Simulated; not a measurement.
# Relaxation around Ru on the Ge site in Ge₃N₄

Ru on the Ge site in Ge₃N₄, a crystal with space group P6₃/m: charge state +1, in a supercell of 56 atoms whose total spin moment was set to 1 μB. The atoms were relaxed with PBEsol.

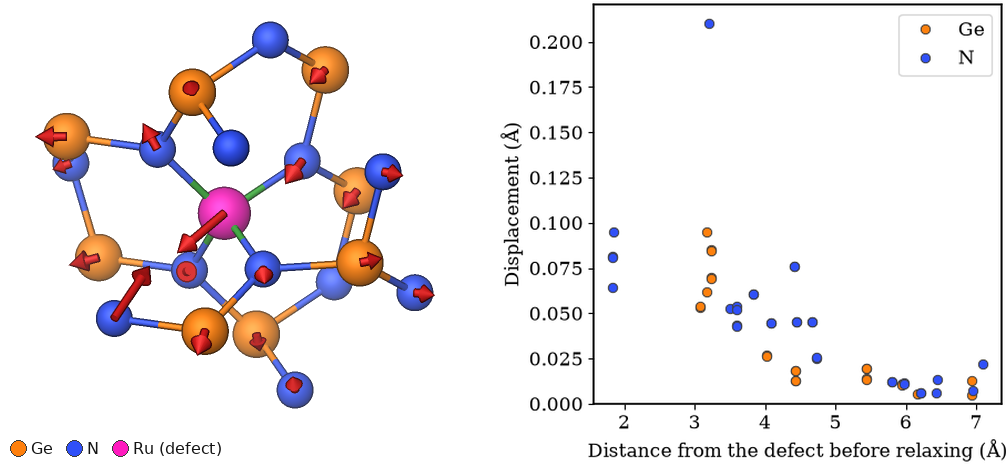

Left: the surroundings of the defect before relaxing, with arrows 7 times as long as the displacements. Right: how far each other atom moves.

The nearest neighbours of the Ru atom are four N. Their distance from it grows from 1.84 to 1.88 Å on average. They don't all do so alike: afterwards they lie between 1.83 and 1.94 Å away. Ru itself leaves the site's centre by 0.18 Å. The largest displacement of another atom is 0.21 Å; beyond 4.0 Å, half the shortest distance between a defect and its periodic image, no atom moves by more than 0.08 Å.

Measured cost: 4 min on 4 threads of Intel Xeon Platinum 8259CL at 2.50GHz (Skylake/Cascade Lake), shared host (relaxation of atoms, PBEsol, spin-polarised, Ge23RuN32, 56 atoms, charge +1, k-mesh 1×1×1, cutoff 420 eV).
